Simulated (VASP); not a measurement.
# How the lattice of AuSb₂ takes up heat

AuSb₂ (space group Fm3̄m, No. 225), with a = 6.768 Å. The phonons behind the curve were computed with PBEsol in VASP from the forces in 2 × 2 × 2 supercells with displaced atoms (a plane-wave cutoff of 350 eV and 4 × 4 × 4 k-points in the supercell).

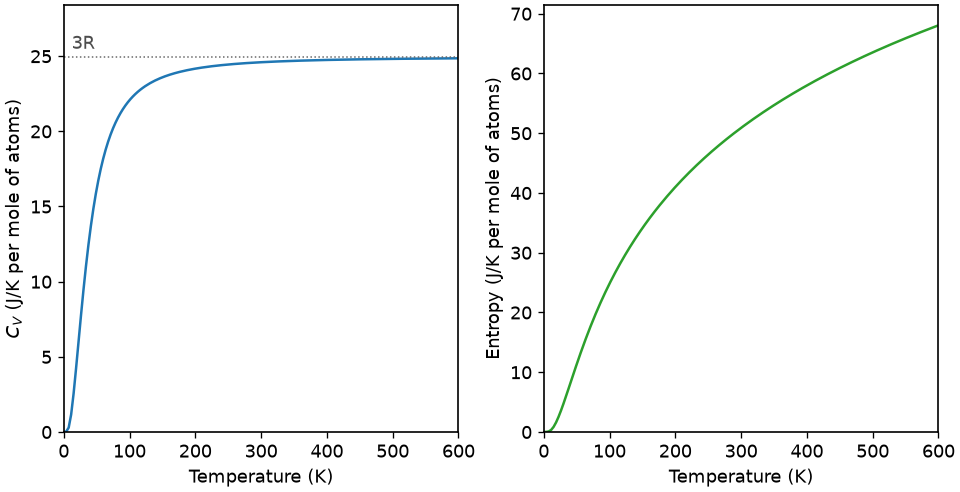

At 300 K the heat capacity is 24.6 J/K per mole of atoms, 99 % of the classical 3R = 24.9. Half of 3R is reached at 38 K and 90 % at 108 K. The highest phonon frequency is 137 cm⁻¹, which corresponds to 197 K: far below that temperature the stiffest modes are hardly excited. The vibrational entropy at 300 K is 50.9 J/K per mole of atoms. All of this is harmonic, at constant volume.

The run (VASP, finite displacements, PBEsol, Sb2Au, 24 atoms, k-mesh 4×4×4, cutoff 350 eV) took 8.2 min on 4 MPI ranks of Intel Xeon 6975P-C (Granite Rapids), shared host.
